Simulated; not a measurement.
## KTaO3 (Pm-3m): ε∞ against volume, fitted and tested on a withheld row

System: KTaO3 (Pm-3m), 3 O, 1 K and 1 Ta in the cell. From the study “Phonons of KTaO3 (Pm-3m) against volume”.

Method: DFT LDA, scalar-relativistic, plane waves, PAW; PAW set soft_1. Settings shared by all rows: cutoff 420 eV, 8×8×8 k-mesh. Spin-orbit coupling is left out, which can matter for the heavy elements here. The PAW files were made for PBE; the program adapts parts of them to the functional of the run, but their partial waves stay those of PBE, an approximation that was not tested in this session. Only the zone centre was solved, so an instability at another wavevector cannot show here.

Each row is one cell with its response, relaxed at fixed volume as far as symmetry leaves anything free; energies are extrapolated to zero smearing, and E0 is that at rest; imaginary frequencies occur in the series; shape and atoms are relaxed in each cell where symmetry leaves them free.

Results; the value marked ? is withheld:

```csv
volume (Å³/atom),ε∞
11.105,5.2804
11.352,5.3050
11.598,5.3327
11.845,5.3635
12.092,5.3973
12.215,5.4152
12.339,?
12.585,5.4734
12.832,5.5157
13.079,5.5606
```

Q: Fit the rows given and predict the ε∞ at volume = 12.339 Å³/atom.

**Law.** No simple law fixes how ε∞ follows the volume; over a few percent its logarithm is smooth, so a cubic in u = ln(V/12.215) is fitted. In symbols, ln ε∞ = c0 + c1 u + c2 u² + c3 u³.

**Fit.** Least squares on 9 rows gives c0 = 1.68922, c1 = 0.335229, c2 = 0.755108 and c3 = 0.165338.

```csv
volume (Å³/atom),ln ε∞,computed,fit,computed − fit
11.105,1.6640,5.2804,5.28036,0.00004
11.352,1.6686,5.3050,5.30498,0.00002
11.598,1.6739,5.3327,5.33266,0.00004
11.845,1.6796,5.3635,5.36351,-0.00001
12.092,1.6859,5.3973,5.39733,-0.00003
12.215,1.6892,5.4152,5.41526,-0.00006
12.585,1.6999,5.4734,5.47340,0.00000
12.832,1.7076,5.5157,5.51567,0.00003
13.079,1.7157,5.5606,5.56062,-0.00002
```

At u = 0 the slope d ln ε∞ / d ln V is 0.335, so ε∞ rises as the cell expands.

**Prediction.** At volume = 12.339 Å³/atom, the fit gives ln ε∞ = 1.6927, so the law predicts 5.43404. The computed value is 5.4344, 0.00036 above the prediction (under 0.1 % of it). The row lies between fitted rows, so this is an interpolation.

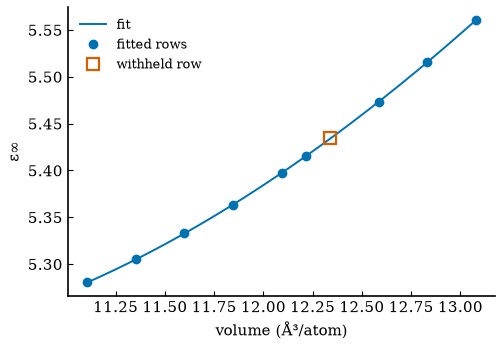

The rows, the fitted law and the withheld row.

Measured cost of this study's runs, whether or not they are used above (LDA, KTaO3, 5 atoms, k-mesh 8×8×8, cutoff 420 eV), all on 8 threads of Arm Neoverse N1, shared host:

| run | runs | wall time |
| --- | --- | --- |
| cell relaxation | 2 | 2.4 to 7.3 s each |
| DFPT phonons and Raman tensors | 1 | 1.7 min |
| SCF | 9 | 1.2 to 1.4 s each |
| DFPT phonons | 9 | 45 to 53 s each |

[Logs are printed without paths, hosts, clocks, repeated set-up lines and the standing remarks that a program may print on its own settings, such as how far it seeks lower states.]

[Hosts, paths, dates, database ids (printed as entryN), source tags and the programs' standing remarks are cut or masked in the printed files.]
